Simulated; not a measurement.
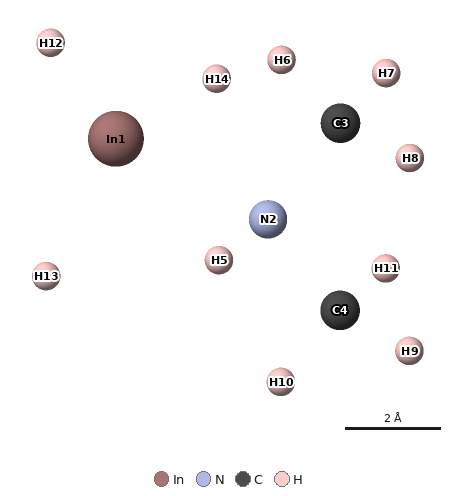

Fig. 1: The structure (ball-and-stick view, seen at a tilt; atoms are numbered from 1 in the order of the input).

## Single-point calculation of C2H10InN

System: C2H10InN (In(NHMe2)H3).
Method: RKS wB97M-V/def2-SVPD.

Some settings of this run were made unusual or wrong on purpose. The geometry comes from this level: PBE-D4/def2-SVP. Figures and captions count atoms from 1; the log counts them from 0 in places.

The input
```yaml
crystal:
  periodic: [false, false, false]
  atoms:
    - {symbol: In, position_ang: [0.306282, 0.584688, -3.888060]}
    - {symbol: N, position_ang: [0.320724, 0.585140, 0.678088]}
    - {symbol: C, position_ang: [1.807356, -1.539712, 1.670754]}
    - {symbol: C, position_ang: [-2.268441, 0.671134, 1.677928]}
    - {symbol: H, position_ang: [1.224634, 2.250590, 1.116838]}
    - {symbol: H, position_ang: [3.753312, -1.452312, 0.909479]}
    - {symbol: H, position_ang: [0.945664, -3.338146, 1.030763]}
    - {symbol: H, position_ang: [1.885195, -1.551857, 3.774573]}
    - {symbol: H, position_ang: [-2.315389, 0.726515, 3.781954]}
    - {symbol: H, position_ang: [-3.258111, 2.351625, 0.922444]}
    - {symbol: H, position_ang: [-3.307904, -1.030439, 1.037277]}
    - {symbol: H, position_ang: [3.604779, 0.592034, -4.265750]}
    - {symbol: H, position_ang: [-1.361851, 3.433339, -4.244333]}
    - {symbol: H, position_ang: [-1.336288, -2.282561, -4.201936]}
basis:
  gaussian: {orbitals: def2-SVPD}
hamiltonian: {xc: {name: wB97M-V}}
scf: {omitted_lower_state_checks: [starts]}
output: {forces: true}
```

Run as:
```bash
dft run in.yaml --threads 4 --pin off --events-out ev --progress --plain --max-ram 4787MiB
```

The program's output
```
Functional definition: wB97M-V
  name "wB97M-V"
  cite "Mardirossian & Head-Gordon, J. Chem. Phys. 144, 214110 (2016) doi:10.1063/1.4952647"
  cite "Becke, J. Chem. Phys. 107, 8554 (1997) doi:10.1063/1.475007"
  cite "Vydrov & Van Voorhis, J. Chem. Phys. 133, 244103 (2010) doi:10.1063/1.3521275"
  # Of w^i u^j: cxij and so on, Table III.
  parameter omega = 0.3/bohr
  parameter cx = 0.15
  parameter cx01 = 1.007
  parameter cx10 = 0.259
  parameter css00 = 0.443
  parameter css04 = -1.437
  parameter css10 = -4.535
  parameter css20 = -3.390
  parameter css43 = 4.278
  parameter cos00 = 1.000
  parameter cos10 = 1.358
  parameter cos20 = 2.924
  parameter cos21 = -8.812
  parameter cos60 = -1.390
  parameter cos61 = 9.142
  parameter b = 6.0
  parameter c = 0.01
  gx(w, u) = 1 - cx + cx01*u + cx10*w
  gss(w, u) = css00 + css04*u^4 + css10*w + css20*w^2 + css43*w^4*u^3
  gos(w, u) = cos00 + cos10*w + (cos20 + cos21*u)*w^2 + (cos60 + cos61*u)*w^6
  exchange = spin_sum(e_x_unif_sr(omega)*gx(b97_w, b97_u_x)) + cx*exact_x_sr(omega) + exact_x_lr(omega)
  correlation = spin_sum(e_c_pw_mod_same_spin*gss(b97_w, b97_u_same))
      + integral(e_c_pw_mod_opposite_spin*gos(b97_w_opposite, b97_u_opposite)) + vv10(b, c)
these checks for a lower state are left out or cut short: starts
1519 factors; their error is unknown
656 factors; integrals over basis functions are off by at most 1.9e-5 eV
mean field evaluation 1: about -8836.3138 eV, gradient 5.5e1 eV
mean field evaluation 2: about -8792.5360 eV, gradient 1.1e2 eV
mean field evaluation 4: about -8844.4748 eV, gradient 1.7e1 eV
mean field evaluation 8: about -8845.2499 eV, gradient 3.5e-1 eV
mean field evaluation 16: about -8845.2660 eV, gradient 9.3e-3 eV
mean field -8845.26596230 eV, -325.0575285778 hartree, gradient 8.2e-5 eV, S^2 0.000000; 0 other end points of the search recorded, 0 dependent functions left out
the calculation of the forces begins
reference -8845.26606632 eV, -325.0575324007 hartree; 25, 25 occupied and 147, 147 virtual orbitals, 1519 factors
Total energy: -8845.26606632 eV, -325.0575324007 hartree
Atom 0 at     0.306282     0.584688    -3.888060 Å, force    -0.009800    -0.014565    -0.312836 eV/Å
Atom 1 at     0.320724     0.585140     0.678088 Å, force     0.883615     1.624662     1.743350 eV/Å
Atom 2 at     1.807356    -1.539712     1.670754 Å, force     0.694625    -1.001078     0.545037 eV/Å
Atom 3 at    -2.268441     0.671134     1.677928 Å, force    -1.216229     0.036620     0.547747 eV/Å
Atom 4 at     1.224634     2.250590     1.116838 Å, force    -1.907547    -3.515718    -0.609050 eV/Å
Atom 5 at     3.753312    -1.452312     0.909479 Å, force    -3.166469    -0.079161     1.201650 eV/Å
Atom 6 at     0.945664    -3.338146     1.030763 Å, force     1.330565     2.958551     0.993983 eV/Å
Atom 7 at     1.885195    -1.551857     3.774573 Å, force    -0.133739     0.041571    -3.365655 eV/Å
Atom 8 at    -2.315389     0.726515     3.781954 Å, force     0.098674    -0.084489    -3.366106 eV/Å
Atom 9 at    -3.258111     2.351625     0.922444 Å, force     1.663005    -2.699712     1.192046 eV/Å
Atom 10 at    -3.307904    -1.030439     1.037277 Å, force     1.757369     2.726594     0.994937 eV/Å
Atom 11 at     3.604779     0.592034    -4.265750 Å, force    -1.222459    -0.002047     0.156100 eV/Å
Atom 12 at    -1.361851     3.433339    -4.244333 Å, force     0.618788    -1.055196     0.148176 eV/Å
Atom 13 at    -1.336288    -2.282561    -4.201936 Å, force     0.609601     1.063967     0.130621 eV/Å
Dipole moment:    -0.039937    -0.076657     0.494470 e Å
Checks for a lower state left out: starts
```

Outcome

- outcome: converged
- total energy: −8845.2661 eV
- SCF solution under orbital rotations: stable
- largest force (length of the vector): 4.046 eV/Å
- dipole moment: 2.41 D
- hardware: 4 threads of Arm Neoverse V1, 23 GiB of memory available, shared host
- wall time: 31 s (CPU time 2 min)
- peak memory: 0.77 GiB

What went wrong

A setting was made wrong on purpose: the coordinates are scaled as if typed in the wrong unit. The run converged all the same; its numbers are those of the faulty input and shouldn't be used.
